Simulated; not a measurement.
# Phenanthrenequinone (C14H8O2): single points with varied inputs

Aim: run phenanthrenequinone (C14H8O2) under a spread of inputs, and see what each costs and gives.

Program: an electronic-structure code, Gaussian basis. Level of theory: the settings change from run to run. These are calculated values, not measurements.

4 further runs of the same task are left out: 4 that didn't finish.

### 1 The molecule

The geometry comes from an earlier relaxation with PBE-D4/def2-SVP; it is a stationary point, not always the lowest conformer.

SMILES `O=C1C(=O)c2ccccc2-c2ccccc21`, 24 atoms, charge 0, spin multiplicity 1.

Atoms are counted from 1 here; the program's logs count them from 0.

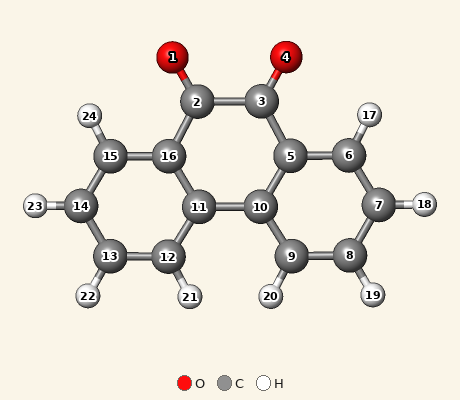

The geometry (oxygen red, carbon grey, hydrogen white); atoms are numbered from 1 in the order of the file.

### 2 wB97M-V/def2-mTZVPP

This run has the search for lower states set to off.

File in.yaml:

```yaml
crystal:
  periodic: [false, false, false]
  atoms:
    - {symbol: O, position_ang: [-2.036920, 2.878725, -0.284649]}
    - {symbol: C, position_ang: [-1.224467, 1.968357, -0.192065]}
    - {symbol: C, position_ang: [0.288327, 2.299955, -0.194187]}
    - {symbol: O, position_ang: [0.645278, 3.466528, -0.289625]}
    - {symbol: C, position_ang: [1.245010, 1.166437, -0.078371]}
    - {symbol: C, position_ang: [2.620764, 1.471824, -0.079006]}
    - {symbol: C, position_ang: [3.577378, 0.460156, 0.027087]}
    - {symbol: C, position_ang: [3.149750, -0.874662, 0.134913]}
    - {symbol: C, position_ang: [1.784723, -1.187216, 0.136023]}
    - {symbol: C, position_ang: [0.798586, -0.181563, 0.029959]}
    - {symbol: C, position_ang: [-0.649297, -0.499093, 0.030153]}
    - {symbol: C, position_ang: [-1.124019, -1.825314, 0.134280]}
    - {symbol: C, position_ang: [-2.494587, -2.112570, 0.134640]}
    - {symbol: C, position_ang: [-3.441676, -1.078936, 0.030323]}
    - {symbol: C, position_ang: [-2.996284, 0.240345, -0.074278]}
    - {symbol: C, position_ang: [-1.618944, 0.538541, -0.075810]}
    - {symbol: H, position_ang: [2.901090, 2.532357, -0.165820]}
    - {symbol: H, position_ang: [4.650371, 0.703457, 0.026468]}
    - {symbol: H, position_ang: [3.888956, -1.685834, 0.219649]}
    - {symbol: H, position_ang: [1.490311, -2.241920, 0.222395]}
    - {symbol: H, position_ang: [-0.415201, -2.660303, 0.217423]}
    - {symbol: H, position_ang: [-2.826471, -3.158787, 0.217628]}
    - {symbol: H, position_ang: [-4.518007, -1.307017, 0.031303]}
    - {symbol: H, position_ang: [-3.694690, 1.086512, -0.158444]}
basis:
  gaussian: {orbitals: def2-mTZVPP}
hamiltonian: {xc: {name: wB97M-V}}
scf: {lower_state_search: off}
```

The run is started by

```bash
$ dft run in.yaml --threads 4 --pin off --events-out ev --progress --plain --max-ram 6963MiB
```

Standard output:

```text
Functional definition: wB97M-V
  name "wB97M-V"
  cite "Mardirossian & Head-Gordon, J. Chem. Phys. 144, 214110 (2016) doi:10.1063/1.4952647"
  cite "Becke, J. Chem. Phys. 107, 8554 (1997) doi:10.1063/1.475007"
  cite "Vydrov & Van Voorhis, J. Chem. Phys. 133, 244103 (2010) doi:10.1063/1.3521275"
  # Of w^i u^j: cxij and so on, Table III.
  parameter omega = 0.3/bohr
  parameter cx = 0.15
  parameter cx01 = 1.007
  parameter cx10 = 0.259
  parameter css00 = 0.443
  parameter css04 = -1.437
  parameter css10 = -4.535
  parameter css20 = -3.390
  parameter css43 = 4.278
  parameter cos00 = 1.000
  parameter cos10 = 1.358
  parameter cos20 = 2.924
  parameter cos21 = -8.812
  parameter cos60 = -1.390
  parameter cos61 = 9.142
  parameter b = 6.0
  parameter c = 0.01
  gx(w, u) = 1 - cx + cx01*u + cx10*w
  gss(w, u) = css00 + css04*u^4 + css10*w + css20*w^2 + css43*w^4*u^3
  gos(w, u) = cos00 + cos10*w + (cos20 + cos21*u)*w^2 + (cos60 + cos61*u)*w^6
  exchange = spin_sum(e_x_unif_sr(omega)*gx(b97_w, b97_u_x)) + cx*exact_x_sr(omega) + exact_x_lr(omega)
  correlation = spin_sum(e_c_pw_mod_same_spin*gss(b97_w, b97_u_same))
      + integral(e_c_pw_mod_opposite_spin*gos(b97_w_opposite, b97_u_opposite)) + vv10(b, c)
these checks for a lower state are left out or cut short: stability, starts, cluster_reference, orbital_swaps, neighbouring_geometries, increment
3342 factors; their error is unknown
711 factors; integrals over basis functions are off by at most 1.1e-5 eV
mean field evaluation 1: about -18730.9254 eV, gradient 7.3e1 eV
mean field evaluation 2: about -18731.1600 eV, gradient 8.1e1 eV
mean field evaluation 4: about -18741.7452 eV, gradient 4.8e0 eV
mean field evaluation 8: about -18741.8239 eV, gradient 2.1e-1 eV
mean field evaluation 16: about -18741.7899 eV, gradient 9.2e-4 eV
mean field -18741.78988760 eV, -688.7480747278 hartree, gradient 6.9e-6 eV, S^2 0.000000; 0 other end points of the search recorded, 0 dependent functions left out
reference -18741.78994635 eV, -688.7480768870 hartree; 54, 54 occupied and 300, 300 virtual orbitals, 3342 factors
Total energy: -18741.78994635 eV, -688.7480768870 hartree
Checks for a lower state left out: stability, starts, cluster_reference, orbital_swaps, neighbouring_geometries, increment
```

Wall time 27 s (4 threads of Arm Neoverse V2, shared host); peak memory 1.6 GiB.

### 3 r2SCANh/cc-pVDZ

Options: multiplicity 3, atoms shaken by 0.08 Å, D3(BJ) with three-body dispersion.

File in.yaml:

```yaml
crystal:
  periodic: [false, false, false]
  atoms:
    - {symbol: O, position_ang: [-1.972280, 2.887806, -0.138814]}
    - {symbol: C, position_ang: [-1.227719, 1.894209, -0.003282]}
    - {symbol: C, position_ang: [0.271816, 2.195742, -0.143616]}
    - {symbol: O, position_ang: [0.853029, 3.402293, -0.255879]}
    - {symbol: C, position_ang: [1.359202, 1.199501, -0.072796]}
    - {symbol: C, position_ang: [2.680373, 1.348992, -0.148893]}
    - {symbol: C, position_ang: [3.656469, 0.511275, 0.004169]}
    - {symbol: C, position_ang: [3.311108, -0.811063, 0.293780]}
    - {symbol: C, position_ang: [1.800391, -1.314225, 0.154396]}
    - {symbol: C, position_ang: [0.895828, -0.358276, 0.047303]}
    - {symbol: C, position_ang: [-0.716704, -0.445859, 0.230911]}
    - {symbol: C, position_ang: [-1.195816, -1.782954, 0.034702]}
    - {symbol: C, position_ang: [-2.446407, -2.233456, 0.071918]}
    - {symbol: C, position_ang: [-3.579576, -1.020666, 0.035812]}
    - {symbol: C, position_ang: [-3.071666, 0.350548, -0.093823]}
    - {symbol: C, position_ang: [-1.783587, 0.580714, -0.153866]}
    - {symbol: H, position_ang: [2.880590, 2.454410, -0.204614]}
    - {symbol: H, position_ang: [4.640572, 0.753848, -0.066806]}
    - {symbol: H, position_ang: [3.935759, -1.678128, 0.302225]}
    - {symbol: H, position_ang: [1.740867, -2.284393, 0.166687]}
    - {symbol: H, position_ang: [-0.502593, -2.630370, 0.098006]}
    - {symbol: H, position_ang: [-2.853489, -3.192460, 0.276814]}
    - {symbol: H, position_ang: [-4.609803, -1.256804, 0.026343]}
    - {symbol: H, position_ang: [-3.707514, 1.193707, -0.101511]}
basis:
  gaussian: {orbitals: cc-pVDZ}
magnetization: {spin_polarized: true, initial_magnetization: 2}
hamiltonian: {xc: {name: r2SCANh}, dispersion: d3bjatm}
output: {forces: true}
```

The command is unchanged.

Standard output:

```text
Functional definition: r2SCANh
  name "r2SCANh"
  cite "Bursch, Neugebauer, Ehlert & Grimme, J. Chem. Phys. 156, 134105 (2022) doi:10.1063/5.0086040"
  cite "Furness, Kaplan, Ning, Perdew & Sun, J. Phys. Chem. Lett. 11, 8208 (2020) doi:10.1021/acs.jpclett.0c02405"
  cite "Furness, Kaplan, Ning, Perdew & Sun, J. Phys. Chem. Lett. 11, 9248 (2020) doi:10.1021/acs.jpclett.0c03077"
  parent r2scan
  parameter a = 0.1
  parameter k0 = 0.174
  parameter k1 = 0.065
  parameter a1 = 4.9479
  exchange = (1 - a)*r2scan_x(k0 = k0, k1 = k1, a1 = a1) + a*exact_x
  correlation = r2scan_c
2452 factors; integrals over basis functions are off by at most 1.2e-3 eV
mean field evaluation 1: about -18709.4344 eV, gradient 5.5e1 eV
mean field evaluation 2: about -18585.7703 eV, gradient 1.4e2 eV
mean field evaluation 4: about -18721.3262 eV, gradient 2.1e1 eV
mean field evaluation 8: about -18723.7596 eV, gradient 9.5e0 eV
mean field evaluation 16: about -18724.5347 eV, gradient 6.1e-1 eV
mean field evaluation 32: about -18724.5403 eV, gradient 5.0e-3 eV
mean field evaluation 64: about -18724.4539 eV, gradient 8.3e-1 eV
mean field evaluation 96: about -18724.4855 eV, gradient 1.7e0 eV
mean field -18724.54034791 eV, -688.1141658363 hartree, gradient 1.5e-5 eV, S^2 2.047745; 9 other end points of the search recorded, 0 dependent functions left out
the calculation of the forces begins
reference -18724.54036109 eV, -688.1141663209 hartree; 55, 53 occupied and 209, 211 virtual orbitals, 2452 factors
Total energy: -18724.83408202 eV, -688.1249603659 hartree
Atom 0 at    -1.972280     2.887806    -0.138814 Å, force     0.463898    -0.533216     0.794090 eV/Å
Atom 1 at    -1.227719     1.894209    -0.003282 Å, force    -0.193937     4.014473    -2.365585 eV/Å
Atom 2 at     0.271816     2.195742    -0.143616 Å, force     2.851170     0.721211     0.200233 eV/Å
Atom 3 at     0.853029     3.402293    -0.255879 Å, force    -2.325686    -2.037567     0.326793 eV/Å
Atom 4 at     1.359202     1.199501    -0.072796 Å, force    -5.254598    -6.061386     0.477271 eV/Å
Atom 5 at     2.680373     1.348992    -0.148893 Å, force    -1.591020     8.174976    -0.627017 eV/Å
Atom 6 at     3.656469     0.511275     0.004169 Å, force     0.512959    -6.314083     1.417740 eV/Å
Atom 7 at     3.311108    -0.811063     0.293780 Å, force    -4.315670    -1.376940    -1.814220 eV/Å
Atom 8 at     1.800391    -1.314225     0.154396 Å, force     6.399755     6.337126     0.743701 eV/Å
Atom 9 at     0.895828    -0.358276     0.047303 Å, force    -5.124840     6.597509     0.679106 eV/Å
Atom 10 at    -0.716704    -0.445859     0.230911 Å, force     0.009967    -1.466357    -4.350171 eV/Å
Atom 11 at    -1.195816    -1.782954     0.034702 Å, force     2.867905    -0.473148     1.677749 eV/Å
Atom 12 at    -2.446407    -2.233456     0.071918 Å, force    -6.627556     5.944578    -0.043533 eV/Å
Atom 13 at    -3.579576    -1.020666     0.035812 Å, force     5.787827    -0.597451    -0.459776 eV/Å
Atom 14 at    -3.071666     0.350548    -0.093823 Å, force    -4.927261    -5.178534     0.264341 eV/Å
Atom 15 at    -1.783587     0.580714    -0.153866 Å, force     9.275475    -1.754122     3.250111 eV/Å
Atom 16 at     2.880590     2.454410    -0.204614 Å, force     0.656776    -0.835985    -0.337722 eV/Å
Atom 17 at     4.640572     0.753848    -0.066806 Å, force     3.087833     1.034475    -0.099946 eV/Å
Atom 18 at     3.935759    -1.678128     0.302225 Å, force     1.148053    -0.225382     0.297877 eV/Å
Atom 19 at     1.740867    -2.284393     0.166687 Å, force    -1.017314    -5.829828     0.321745 eV/Å
Atom 20 at    -0.502593    -2.630370     0.098006 Å, force     0.623153     0.318848    -0.037059 eV/Å
Atom 21 at    -2.853489    -3.192460     0.276814 Å, force     0.067648    -1.173758    -0.303681 eV/Å
Atom 22 at    -4.609803    -1.256804     0.026343 Å, force    -1.276045    -0.219606     0.178427 eV/Å
Atom 23 at    -3.707514     1.193707    -0.101511 Å, force    -1.098491     0.934168    -0.190476 eV/Å
Dipole moment:     0.261514    -0.938114     0.068861 e Å
```

Wall time 2.1 min (4 threads of Arm Neoverse V2, shared host); peak memory 1.7 GiB.

Largest force 9.984 eV/Å, dipole 4.69 D, ⟨S²⟩ 2.048.

### 4 SPW92/cc-pVDZ

Set apart from the defaults: coordinates scaled by 0.92, a grid of angular degree 47.

File in.yaml:

```yaml
crystal:
  periodic: [false, false, false]
  atoms:
    - {symbol: O, position_ang: [-1.873967, 2.648427, -0.261877]}
    - {symbol: C, position_ang: [-1.126510, 1.810889, -0.176699]}
    - {symbol: C, position_ang: [0.265261, 2.115958, -0.178652]}
    - {symbol: O, position_ang: [0.593656, 3.189206, -0.266455]}
    - {symbol: C, position_ang: [1.145409, 1.073122, -0.072102]}
    - {symbol: C, position_ang: [2.411103, 1.354078, -0.072685]}
    - {symbol: C, position_ang: [3.291188, 0.423344, 0.024920]}
    - {symbol: C, position_ang: [2.897770, -0.804689, 0.124120]}
    - {symbol: C, position_ang: [1.641945, -1.092238, 0.125142]}
    - {symbol: C, position_ang: [0.734699, -0.167038, 0.027562]}
    - {symbol: C, position_ang: [-0.597353, -0.459166, 0.027741]}
    - {symbol: C, position_ang: [-1.034097, -1.679289, 0.123537]}
    - {symbol: C, position_ang: [-2.295020, -1.943564, 0.123869]}
    - {symbol: C, position_ang: [-3.166342, -0.992621, 0.027897]}
    - {symbol: C, position_ang: [-2.756581, 0.221117, -0.068335]}
    - {symbol: C, position_ang: [-1.489429, 0.495458, -0.069746]}
    - {symbol: H, position_ang: [2.669003, 2.329768, -0.152555]}
    - {symbol: H, position_ang: [4.278341, 0.647180, 0.024351]}
    - {symbol: H, position_ang: [3.577840, -1.550967, 0.202077]}
    - {symbol: H, position_ang: [1.371086, -2.062566, 0.204603]}
    - {symbol: H, position_ang: [-0.381985, -2.447479, 0.200029]}
    - {symbol: H, position_ang: [-2.600353, -2.906084, 0.200218]}
    - {symbol: H, position_ang: [-4.156566, -1.202455, 0.028799]}
    - {symbol: H, position_ang: [-3.399115, 0.999591, -0.145769]}
basis:
  gaussian: {orbitals: cc-pVDZ, final_grid: {core_spheres: 20, valence_spheres: 16, degree: 47}}
hamiltonian: {xc: {name: SPW92}}
scf: {omitted_lower_state_checks: [starts]}
output: {forces: true}
```

The command is unchanged.

Standard output:

```text
Functional definition: SPW92
  name "SPW92"
  cite "Dirac, Proc. Camb. Phil. Soc. 26, 376 (1930) doi:10.1017/S0305004100016108"
  cite "Slater, Phys. Rev. 81, 385 (1951) doi:10.1103/PhysRev.81.385"
  cite "Perdew & Wang, Phys. Rev. B 45, 13244 (1992) doi:10.1103/PhysRevB.45.13244"
  exchange = slater_x
  correlation = pw_c
these checks for a lower state are left out or cut short: starts
3254 factors; their error is unknown
mean field evaluation 1: about -18547.0114 eV, gradient 1.0e2 eV
mean field evaluation 2: about -18531.7037 eV, gradient 1.3e2 eV
mean field evaluation 4: about -18572.7455 eV, gradient 1.2e1 eV
mean field evaluation 8: about -18573.1853 eV, gradient 2.3e-1 eV
mean field evaluation 16: about -18573.0658 eV, gradient 3.9e-3 eV
mean field -18573.06576483 eV, -682.5475775812 hartree, gradient 3.8e-5 eV, S^2 0.000000; 0 other end points of the search recorded, 0 dependent functions left out
the calculation of the forces begins
reference -18573.06580595 eV, -682.5475790925 hartree; 54, 54 occupied and 210, 210 virtual orbitals, 3254 factors
Total energy: -18573.06580595 eV, -682.5475790925 hartree
Atom 0 at    -1.873967     2.648427    -0.261877 Å, force    -7.559040     8.683921    -0.880420 eV/Å
Atom 1 at    -1.126510     1.810889    -0.176699 Å, force     4.518365    -4.311633     0.453860 eV/Å
Atom 2 at     0.265261     2.115958    -0.178652 Å, force    -2.298977    -5.806397     0.462338 eV/Å
Atom 3 at     0.593656     3.189206    -0.266455 Å, force     3.231382    11.048385    -0.905568 eV/Å
Atom 4 at     1.145409     1.073122    -0.072102 Å, force    -1.019127     0.667807    -0.077672 eV/Å
Atom 5 at     2.411103     1.354078    -0.072685 Å, force     0.819745     2.535407    -0.205187 eV/Å
Atom 6 at     3.291188     0.423344     0.024920 Å, force     3.077691     0.580243     0.006923 eV/Å
Atom 7 at     2.897770    -0.804689     0.124120 Å, force     2.042923    -2.102655     0.221554 eV/Å
Atom 8 at     1.641945    -1.092238     0.125142 Å, force    -0.852474    -2.434785     0.193770 eV/Å
Atom 9 at     0.734699    -0.167038     0.027562 Å, force    -1.370685    -0.250805    -0.006189 eV/Å
Atom 10 at    -0.597353    -0.459166     0.027741 Å, force     1.349779     0.345569    -0.006213 eV/Å
Atom 11 at    -1.034097    -1.679289     0.123537 Å, force     1.793542    -1.854714     0.189626 eV/Å
Atom 12 at    -2.295020    -1.943564     0.123869 Å, force    -0.975867    -2.764704     0.216415 eV/Å
Atom 13 at    -3.166342    -0.992621     0.027897 Å, force    -3.037944    -0.761251     0.013798 eV/Å
Atom 14 at    -2.756581     0.221117    -0.068335 Å, force    -1.805328     1.960610    -0.198771 eV/Å
Atom 15 at    -1.489429     0.495458    -0.069746 Å, force     0.645561     1.032926    -0.076125 eV/Å
Atom 16 at     2.669003     2.329768    -0.152555 Å, force     1.011238     3.887342    -0.318173 eV/Å
Atom 17 at     4.278341     0.647180     0.024351 Å, force     3.900074     0.882731    -0.002410 eV/Å
Atom 18 at     3.577840    -1.550967     0.202077 Å, force     2.682791    -2.937231     0.306836 eV/Å
Atom 19 at     1.371086    -2.062566     0.204603 Å, force    -1.085982    -3.847326     0.314210 eV/Å
Atom 20 at    -0.381985    -2.447479     0.200029 Å, force     2.596626    -3.040551     0.303650 eV/Å
Atom 21 at    -2.600353    -2.906084     0.200218 Å, force    -1.207155    -3.790995     0.300535 eV/Å
Atom 22 at    -4.156566    -1.202455     0.028799 Å, force    -3.911659    -0.829778     0.003061 eV/Å
Atom 23 at    -3.399115     0.999591    -0.145769 Å, force    -2.545477     3.107884    -0.309846 eV/Å
Dipole moment:     0.225514    -1.028222     0.093218 e Å
Checks for a lower state left out: starts
```

It took 7.5 s on 4 threads of Arm Neoverse V2, shared host; peak memory 0.67 GiB.

Largest force 11.547 eV/Å, dipole 5.08 D.

### 5 All runs side by side

| level | charge | multiplicity | geometry | functions | energy (eV) | time |
| --- | --- | --- | --- | --- | --- | --- |
| wB97M-V/def2-mTZVPP | 0 | 1 | relaxed | 354 | -18741.790 | 27 s |
| r2SCANh/cc-pVDZ | 0 | 3 | shaken | 264 | -18724.834 | 2.1 min |
| SPW92/cc-pVDZ | 0 | 1 | scaled | 264 | -18573.066 | 7.5 s |

### 6 Results

| quantity | value |
| --- | --- |
| runs | 3 |
| quickest | SPW92/cc-pVDZ, 7.5 s |
| slowest | r2SCANh/cc-pVDZ, 2.1 min |

The runs differ in state or geometry as well as level, so their energies can't be set against each other. r2SCANh/cc-pVDZ took 17 times as long as SPW92/cc-pVDZ. The jobs differ in tasks and options as well as level.
